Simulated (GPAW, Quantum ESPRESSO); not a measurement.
# X-ray absorption near the C K edge of Mn₃CGe beside the emission into the same level

Mn₃CGe in the cubic space group Pm3̄m; a = 3.793 Å. Nearest to the absorbing atom are six Mn at 1.90 Å. GPAW gave the spectrum, with LDA and dipole transitions into the empty bands. The core level stays filled, so the final states are those of the ground state. The lines are broadened by a Gaussian of 0.9 eV full width that widens to 3.5 eV at 25 eV.

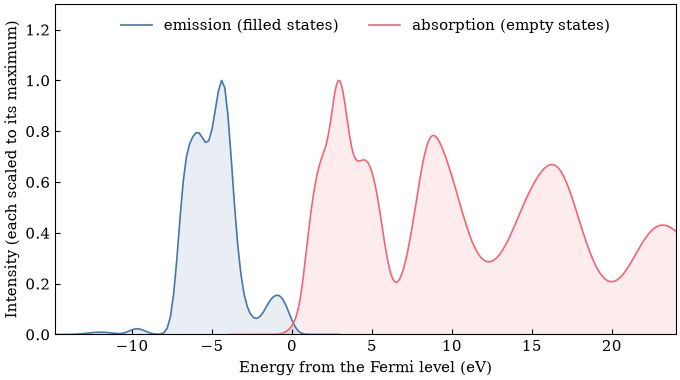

The emission is strongest 4.4 eV below the Fermi level, the absorption 2.9 eV above it. There is no gap on the mesh used, so the filled and empty parts meet. Both parts show the p character at the C atom: emission that of the filled bands, absorption that of the empty ones. Such bands belong to the neighbours as well. The run starts from one simple magnetic order, which needn't be the measured one. The missing core hole would change the absorption, in the first few eV most of all. The structure is taken as given: this run doesn't tell whether it is the form that the compound takes at room conditions.

Values given without a source come from calculations.

Run times and hardware (LDA, spin-polarised, Mn3GeC, 5 atoms), all on 4 MPI ranks of Arm Neoverse V2, shared host:

| program | run | k-mesh | cutoff | spectrum's k-mesh | empty bands | wall time |
| --- | --- | --- | --- | --- | --- | --- |
| Quantum ESPRESSO's pw.x | SCF | 7×7×7 | 57 Ry | – | – | 24 s |
| GPAW | core-level spectrum | 9×9×9 | 500 eV | 8×8×8 | 51 | – |

[This study's Quantum ESPRESSO runs used version 7.5.]
